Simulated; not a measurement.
**SrO: a single-point run**

Wanted: a converged single-point run for SrO, and a check of what comes out. The structure is shown as the input types it.

The COD entry's cell or inner coordinates are ideal or old and differ from later refinements, so a difference from it is no clean test against experiment.

Method: density functional or hybrid calculation with the settings of its input, plane waves (as first typed).

## 1. The starting structure

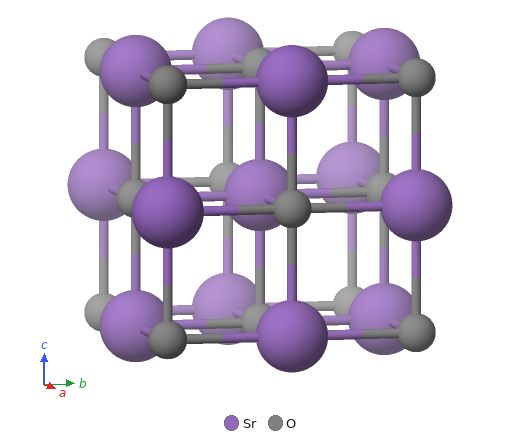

The starting structure, seen slightly off an axis (strontium purple, oxygen grey). Atoms on the faces are drawn again on the opposite ones. The cell drawn here is the conventional one, which holds 4 of the cells typed in the input.

As a file:

```
CELL_PARAMETERS angstrom
0.00000 2.57989 2.57989
2.57989 0.00000 2.57989
2.57989 2.57989 0.00000
ATOMIC_POSITIONS crystal
Sr 0.50000 0.50000 0.50000
O 0.00000 0.00000 0.00000
```

## 2. Running it

input.yaml

```yaml
crystal:
  lattice:
    - [0.0, 2.5798927166, 2.5798927166]
    - [2.5798927166, 0.0, 2.5798927166]
    - [2.5798927166, 2.5798927166, 0.0]
  atoms:
    - { symbol: Sr, position: [0.5, 0.5, 0.5] }
    - { symbol: O, position: [0.0, 0.0, 0.0] }
kpoints:
  mp_grid: { grid: [6, 6, 6] }
hamiltonian:
  xc: pbesol
scf:
  occupations: { method: fixed }
  n_extra_bands: 4
  convergence: { dr2_threshold: 1.0 }
  max_iter: 64
output:
  forces: true
  stress: true
  eigenvalues: true
```

On the command line:

```
> dft run input.yaml --threads 4 --pin off --max-ram 3686MiB --backend cpu --events-out ev --progress --plain --runs-dir out
```

**Question.** How will this run end, and is anything wrong with its input?

The program finished normally, with warnings (force scf threshold loose, stress scf threshold loose). Its log warns: «scf.convergence.dr2_threshold = 1e0 eV is looser than this run's default, which is 1e-7 eV or tighter. The error in the forces grows as the threshold's square root ...»

The threshold asked is loose, but the program put off the close and ended at dr2 = 1.2e-8, so little accuracy was lost here.

To check: delete scf.convergence.dr2_threshold (the default then holds).

Cost: the run behind this (2 atoms in its input) needed 0.46 s of wall time on 4 threads of Arm Neoverse V1. The host was shared, so the time is rough. The program was a development build.
